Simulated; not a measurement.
# V_Zn in ZnO (P6_3mc), charge +1, part 2 of 2

How does the lattice of ZnO (P6_3mc) respond to V_Zn at charge +1, and which states lie at the filling edge? The model is a cell of 72 host atoms with 1 Zn taken out.

Plane-wave PAW DFT, r2SCAN; relaxation and single points of a defect supercell at fixed charge in a uniform background.

So far: Starting point; Relaxation, r2SCAN.

**2. Relaxation, r2SCAN (continued)**

Level of this step: plane-wave PAW DFT, r2SCAN; relaxation of all atoms of a defect supercell at fixed charge in a uniform background; PAW set soft_1.

The steps of the relaxation:

| step | energy less that of the first step (eV) | largest force component (eV/Å) |
| --- | --- | --- |
| 1 | 0.0000 | 1.3539 |
| 2 | -0.9826 | 1.0254 |
| 3 | -1.7074 | 0.0767 |
| 4 | -1.7108 | 0.0314 |
| 5 | -1.7126 | 0.0450 |
| 6 | -1.7133 | 0.0129 |

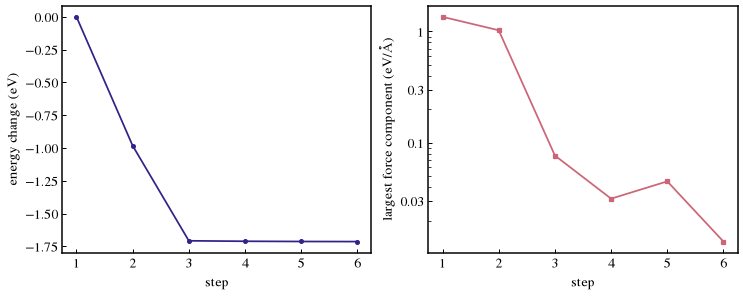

Energy and largest force along the relaxation.

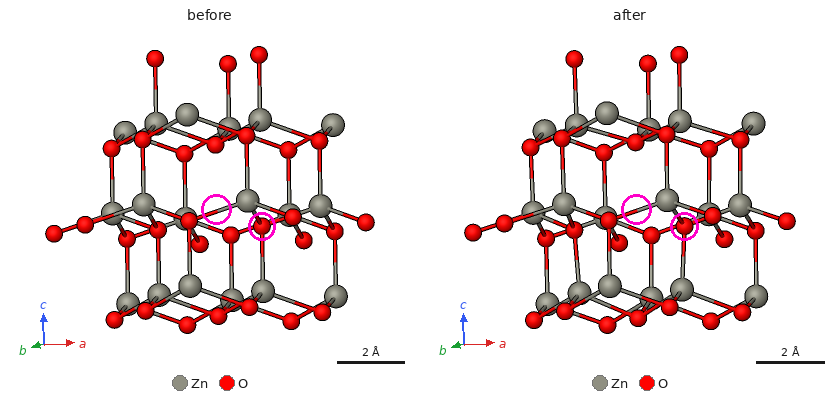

Before and after: the atoms that start within 5 Å of the centre. O35, which moves most, is ringed if it is among them. A ring with no atom in it marks the empty centre.

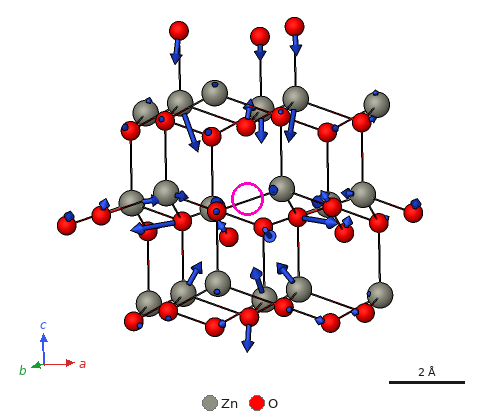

Displacements in the relaxation from the typed sites near the centre, exaggerated, the mean shift taken out; the longest in the cell stands for 0.10 Å. A ring marks the centre wherever it is empty.

The atoms that moved most (Å, from the sites as typed, ahead of the random displacement, the mean shift of all atoms taken out):

| atom | dx | dy | dz | length |
| --- | --- | --- | --- | --- |
| O35 | 0.087 | -0.051 | -0.019 | 0.103 |
| O11 | -0.086 | -0.050 | -0.018 | 0.101 |
| Zn13 | 0.026 | 0.015 | -0.084 | 0.089 |
| O42 | -0.002 | 0.074 | -0.016 | 0.076 |
| Zn40 | -0.004 | -0.056 | 0.049 | 0.075 |
| Zn37 | -0.018 | 0.018 | -0.070 | 0.074 |
| Zn33 | -0.040 | 0.019 | 0.046 | 0.063 |
| O36 | -0.002 | -0.013 | -0.061 | 0.062 |

The largest force component ends at 0.0129 eV/Å, within the tolerance of 0.02 eV/Å. The energy fell by 1.71 eV, counted from the randomly displaced start.

The atoms nearest to the centre after the run:

| atom | distance (Å) |
| --- | --- |
| O39 | 1.993 |
| O42 | 2.013 |
| O35 | 2.043 |
| O11 | 2.044 |
| Zn13 | 3.074 |
| Zn40 | 3.084 |
| Zn37 | 3.087 |
| Zn33 | 3.096 |
| Zn9 | 3.101 |
| Zn44 | 3.101 |
| Zn45 | 3.141 |
| Zn69 | 3.142 |
| Zn14 | 3.145 |
| Zn61 | 3.156 |

**3. Levels and charges at this geometry**

Defect states can disperse in a cell of this size, so the energy is taken again at a 2×2×2 shifted mesh, on the relaxed structure. This run also reports how far each state near the gap is spread, and the spin density at the nuclei.

The sampling is now a 2×2×2 shifted mesh.

The input, qp1_M1.point/input.yaml:

```yaml
crystal:
  checkpoint: "../qp1_M1.relax.run"
  host: checkpoint
total_charge: 1
basis:
  ecutwfc: 500
  xc_grid: 2
hamiltonian:
  xc: r2scan
  pseudopotentials: { kind: paw, paw: { folder: soft_1 } }
kpoints:
  mp_grid: { grid: [2, 2, 2], shift: [0.5, 0.5, 0.5] }
magnetization:
  spin_polarized: true
  initial_magnetization: 1
  spin_locking: { lock_magnetization: hard }
scf:
  occupations: { method: fermi_dirac, width: 0.01 }
  max_iter: 100
output:
  forces: true
  eigenvalues: true
  charged_corrections:
    epsilon: [5.3, 5.3, 5.34]
    static_epsilon: [10.07, 10.07, 10.93]
    defect_position: [0.444444, 0.555556, 0.500209]
  eigenstates: { localisation: true }
  populations: true
  efg: {}
checkpoint:
  read: "../qp1_M1.relax.run"
  write: "../qp1_M1.point.run"
  compress: false
  write_wavefunctions: false
  write_every: 100000
```

Started as:

```
> dft run input.yaml --threads 8 --pin off --max-ram 15073MiB --backend cpu --events-out ev --progress --plain --runs-dir out
```

Numbers of over 12 decimals in the logs are rounded to 6 here.

Output:

```text
[...]
crystal.checkpoint: the structure is that of <dir>, a `relax` run, at its step 6: its result, under r2scan at a charge of 1 e; 71 atoms read, 0 with a starting moment; crystal.structure_sha256 for this input is
[...]
Crystal: 71 atoms, lattice volume = 812.558 Å³
Basis set: ecut = 500 eV, 20719 PW (Γ), exchange–correlation on 144×144×150 points (8 copies of the dense FFT grid, shifted against one another)
Bands: 389, of which v1, the nominal top of the filled ones, is band 318 counted from 1 (317 counted from 0)
Symmetry: 1 space group operations
[...]
k-points: 4 of 8 (time reversal used)
[...]
Stability of the state it starts from, as read at its close in the collinear treatment: not read, because the mixer in use, unlike msr1, does not test its closes by its own steps (another_mixer); its run was given moments
Starting moments: Σ|m| = 1 μB on 71 of 71 sites; this step starts from the density that it was given
[...]
SCF iter  15: F=-136892.205608 eV  HF=-136892.205608 eV  |F-HF|=6.69e-9  |Δ(HF+E_count)|=   2.85e-9  Δρ=8.48e-7 (↑8.16e-7 ↓8.48e-7)  dr2=1.30e-8  dr2_τ=1.55e-10  dr2_m=2.71e-10  M=1.000 μB ∫|m|=1.918 μB  ethr=5.39e-12  ⟨swp⟩=3.0  Hψ=7204  notcnv=0
SCF 1 converged in 15 iterations: F = -136892.205608 eV  dr2 = 1.30e-8
[...]
this state was not tested for a lower state beside it, because the mixer in use, unlike msr1, does not test its closes by its own steps (another_mixer; see scf.mixing.algorithm and scf.lower_state_search)
SCF converged after 15 iterations
Magnetization: 1.0000 μB (318.0000 up, 317.0000 down)
Absolute magnetization: 1.9504 μB (∫|ρ↑−ρ↓|, with the PAW one-centre terms)
[...]
Per-site moments (μB) at R_I (Å): [(-0.00166392, 0.800461), (-0.00336696, 0.801272), (-0.000877606, 0.798827), [... 68 left out ...]
Free energy (F): -136892.205608 eV
[...]
Internal energy: -136892.201468 eV  (E = F + TS)
E sigma→0 (E₀):  -136892.203538 eV
Entropy (-TS):   -0.004140 eV (-0.058 meV/atom)
Fermi energy:    7.042491 (↑ 7.042491, ↓ 7.082313) eV
[...]
--- Forces (eV/Å), atoms counted from 1 ---
  atom   1  Zn     0.03674851    -0.01273908     0.00603929
  atom   2  Zn    -0.00527449     0.03555509    -0.01761071
  [... 6 atoms left out ...]
  atom   9  Zn     0.05603293    -0.02815916    -0.03106171
  [... 1 atom left out ...]
  atom  11  O      0.03858185    -0.03304668    -0.01691014
  [... 1 atom left out ...]
  atom  13  Zn     0.08618203     0.05536745    -0.00008187
  [... 19 atoms left out ...]
  atom  33  Zn     0.02024491    -0.02089638     0.04680958
  [... 1 atom left out ...]
  atom  35  O      0.01886445    -0.02794043    -0.01066433
  [... 1 atom left out ...]
  atom  37  Zn    -0.06844843     0.02621827    -0.03906055
  [... 1 atom left out ...]
  atom  39  O     -0.02058273    -0.01857646     0.06292662
  atom  40  Zn     0.02137307     0.00259368     0.02289300
  [... 1 atom left out ...]
  atom  42  O      0.03332813     0.04022105     0.00534765
  [... 1 atom left out ...]
  atom  44  Zn    -0.01827817    -0.07823593    -0.05492386
  [... 27 atoms left out ...]
  max |Σ_I F_I| component: 1.06e-3 eV/Å
--- PAW observables at the nuclei: V_zz in 10²¹ V/m², potentials from the cell's mean, atoms counted from 1 ---
  [... 16 lines on atoms farther from the defect left out ...]
  atom   9  Zn V_zz =    -2.896563   η = 0.1861   by run symmetry: allowed
            electrostatic potential = -3946.016854 V   contact ρ = 169867.484389 e/Å³   contact ρ_s (e/Å³): all electrons -0.300652, valence -0.276637
  [... 2 lines on atoms farther from the defect left out ...]
  atom  11  O  V_zz =    -1.155371   η = 0.3808   by run symmetry: allowed
[...]
atom  13  Zn V_zz =    +3.029311   η = 0.8214   by run symmetry: allowed
[...]
atom  33  Zn V_zz =    -2.575631   η = 0.2814   by run symmetry: allowed
[...]
atom  35  O  V_zz =    -1.042435   η = 0.9383   by run symmetry: allowed
[...]
atom  37  Zn V_zz =    +2.849715   η = 0.9348   by run symmetry: allowed
[...]
atom  39  O  V_zz =    -0.939998   η = 0.4731   by run symmetry: allowed
[...]
atom  40  Zn V_zz =    -2.610080   η = 0.2706   by run symmetry: allowed
[...]
atom  42  O  V_zz =    -0.843862   η = 0.9271   by run symmetry: allowed
[...]
atom  44  Zn V_zz =    +2.599644   η = 0.9591   by run symmetry: allowed
[...]
F Makov-Payne    = n/a  (the rows are of the electrons' constant alone; dft place-levels tells what screens the charge)
[...]
--- Band table (eV; the first three rows and the last of 8) ---
[...]
[... further k-points left out ...]
--- Löwdin populations: 71 sites ---
  site symbol       q [e]    m [muB]
     0     Zn     10.4985    -0.0011
     1     Zn     10.4961    -0.0021
  [... 6 atoms left out ...]
     8     Zn     10.4798     0.0082
  [... 1 atom left out ...]
    10      O      7.1729     0.2102
  [... 1 atom left out ...]
    12     Zn     10.4750     0.0039
  [... 19 atoms left out ...]
    32     Zn     10.4768     0.0101
  [... 1 atom left out ...]
    34      O      7.1550     0.2469
  [... 1 atom left out ...]
    36     Zn     10.4744     0.0049
  [... 1 atom left out ...]
    38      O      7.1652     0.1886
    39     Zn     10.4783     0.0089
  [... 1 atom left out ...]
    41      O      7.1627     0.2283
  [... 1 atom left out ...]
    43     Zn     10.4747     0.0041
  [... 27 atoms left out ...]
  spilling = 0.009058 (of n_electrons = 635.000000)
```

Elapsed: 4 min, on 8 threads of Arm Neoverse V2, shared host; peak memory 13 GiB; 28 min of CPU time.

Reading the cycles: dr2 is the Hartree energy of the density residual (eV), the measure of convergence; HF is the Harris–Foulkes estimate of the energy, which meets the free energy F at convergence.

Under r2SCAN at a 2×2×2 shifted mesh the largest force component on this structure is 0.09 eV/Å.

From eigenstates.tsv, first k-point; energies on the run's zero. The participation number counts the atoms that a state is spread over, of 71; bands count from 0.

| spin | band | energy (eV) | occupation | participation | largest share on | share |
| --- | --- | --- | --- | --- | --- | --- |
| down | 311 | 6.766 | 1.00 | 41.9 | O35 | 0.08 |
| down | 312 | 6.789 | 1.00 | 55.4 | O42 | 0.04 |
| down | 313 | 6.817 | 1.00 | 48.1 | O39 | 0.06 |
| down | 314 | 6.866 | 1.00 | 52.6 | O42 | 0.05 |
| down | 315 | 6.935 | 1.00 | 35.2 | O11 | 0.11 |
| down | 316 | 6.989 | 1.00 | 30.9 | O11 | 0.12 |
| down | 317 | 7.133 | 0.01 | 12.1 | O39 | 0.24 |
| down | 318 | 7.243 | 0.00 | 11.8 | O35 | 0.23 |
| down | 319 | 10.092 | 0.00 | 69.6 | O54 | 0.02 |
| down | 320 | 10.941 | 0.00 | 58.4 | O62 | 0.03 |
| down | 321 | 11.045 | 0.00 | 57.2 | Zn34 | 0.03 |
| up | 313 | 6.764 | 1.00 | 58.9 | O35 | 0.04 |
| up | 314 | 6.783 | 1.00 | 48.1 | O42 | 0.04 |
| up | 315 | 6.795 | 1.00 | 58.4 | O39 | 0.04 |
| up | 316 | 6.825 | 1.00 | 56.4 | O11 | 0.04 |
| up | 317 | 6.948 | 1.00 | 61.9 | O39 | 0.03 |
| up | 318 | 7.022 | 0.88 | 62.3 | O39 | 0.03 |
| up | 319 | 10.075 | 0.00 | 69.6 | O54 | 0.02 |
| up | 320 | 10.925 | 0.00 | 58.5 | O62 | 0.02 |
| up | 321 | 11.021 | 0.00 | 57.2 | Zn34 | 0.03 |
| up | 322 | 11.273 | 0.00 | 67.1 | O4 | 0.02 |
| up | 323 | 11.866 | 0.00 | 56.2 | O27 | 0.03 |

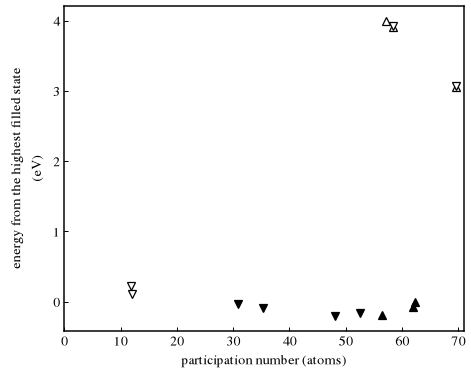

States next to the filling edge at the first k-point: energy against spread. Filled marks are occupied, open marks empty; triangles up and down are the spins.

Valence electrons by atom (Löwdin), nearest atoms first, with the excess over far atoms of the same element, which can also hold differences between inequivalent host sites (the log counts sites from 0):

| atom | distance from the centre (Å) | electrons | excess |
| --- | --- | --- | --- |
| O39 | 1.99 | 7.165 | -0.131 |
| O42 | 2.01 | 7.163 | -0.134 |
| O35 | 2.04 | 7.155 | -0.141 |
| O11 | 2.04 | 7.173 | -0.123 |
| Zn13 | 3.07 | 10.475 | -0.021 |
| Zn40 | 3.08 | 10.478 | -0.017 |
| Zn37 | 3.09 | 10.474 | -0.021 |
| Zn33 | 3.10 | 10.477 | -0.019 |

The largest moments in the atoms' spheres: O35 0.21, O42 0.19, O11 0.18, O39 0.16, O58 0.07, O27 0.06 μB.

Contact couplings A = (2/3) μ0 ge μB gN μN ρs / (2S h), for each element's most abundant magnetic isotope:

| atom | isotope | distance from the centre (Å) | contact spin density (e/Å³) | A (MHz) |
| --- | --- | --- | --- | --- |
| O35 | 17O | 2.04 | 0.256 | -23.0 |
| O42 | 17O | 2.01 | 0.236 | -21.2 |
| O39 | 17O | 1.99 | 0.235 | -21.1 |
| O11 | 17O | 2.04 | 0.214 | -19.2 |
| Zn61 | 67Zn | 3.16 | -0.418 | -17.4 |
| Zn30 | 67Zn | 3.16 | -0.413 | -17.1 |
| Zn45 | 67Zn | 3.14 | -0.401 | -16.6 |
| Zn14 | 67Zn | 3.15 | -0.382 | -15.9 |
| Zn69 | 67Zn | 3.14 | -0.371 | -15.4 |
| Zn33 | 67Zn | 3.10 | -0.349 | -14.5 |

From the caveats of place-levels on the r2SCAN run of this state at a 2×2×2 shifted mesh, each cut to its opening words:

- charge +1 (1 μB): it parts from the run at its places by a charge that spreads by about 1.5 Å along one vector (1.4 Å or more is wide), by the spins about the atoms, where the [...]
- charge +1 (1 μB): a band-filling correction moves a carrier to the host's band edge, which changes its energy by -0.186 eV
- charge +1 (1 μB): its moments are held at its close (magnetization.spin_locking), by a field of 0.020 eV a Bohr magneton, and its energy and levels are of the state that this [...]
- charge +1 (1 μB): flagged: stability check not made

**4. Results**

| Property | Result |
| --- | --- |
| charge | +1 |
| total moment | 1.00 μB, locked in the input |
| energy gained in the first finished relaxation of this state as set up | 1.71 eV, from the randomly displaced start |
| largest displacement from the ideal sites | 0.10 Å |
| atoms nearest to the centre | O 1.99, O 2.01, O 2.04, O 2.04, Zn 3.07, Zn 3.08, Zn 3.09, Zn 3.10, Zn 3.10, Zn 3.10, Zn 3.14, Zn 3.14 Å |
| states at the filling edge | filled in part |
| largest moment in an atom's sphere | 0.21 μB on O35; 1 other comes within a tenth of that |

**Reading.** At charge +1 the cell relaxes by 1.71 eV from its start (a figure that depends in part on that start) in its first finished relaxation; after the last one (r2SCAN) atoms stand up to 0.10 Å from the ideal sites. place-levels (r2SCAN) holds charge +1 at 1 μB, and puts (+1/0) at 0.00 eV (with band filling) above the valence top, with a gap of 1.30 eV. The energy fell by 1.713 eV from the randomly displaced start; against the sites as typed, O35 ends farthest off, by 0.10 Å, once the mean shift is taken out. Against a neutral run at the same places, place-levels reads the difference in charge as wide (1.47 Å where it is widest against the cell, wide from 1.43 Å); the carrier so read can be that of either run. Under r2SCAN at a 2×2×2 shifted mesh, some levels at the filling edge are filled in part, under a smearing of 0.01 eV. Under r2SCAN at a 2×2×2 shifted mesh, the place-levels run that reads this state adds a band-filling term of -0.19 eV, which it does where it finds carriers beyond a band edge of the host. Keep in mind: r2SCAN makes the gap too small and tends to spread out bound carriers.

[Logs are printed without paths, hosts, clocks, repeated set-up lines and the standing remarks that a program may print on its own settings, such as how far it seeks lower states.]

[Hosts, paths, dates, database ids (printed as entryN), source tags and the programs' standing remarks are cut or masked in the printed files.]

[A defect's name tells the site on which it was built; relaxed atoms can leave that site.]

[For some hosts the program warned that the k-mesh of the response run may be too coarse for force constants and the static dielectric constant; such warnings are not shown here.]
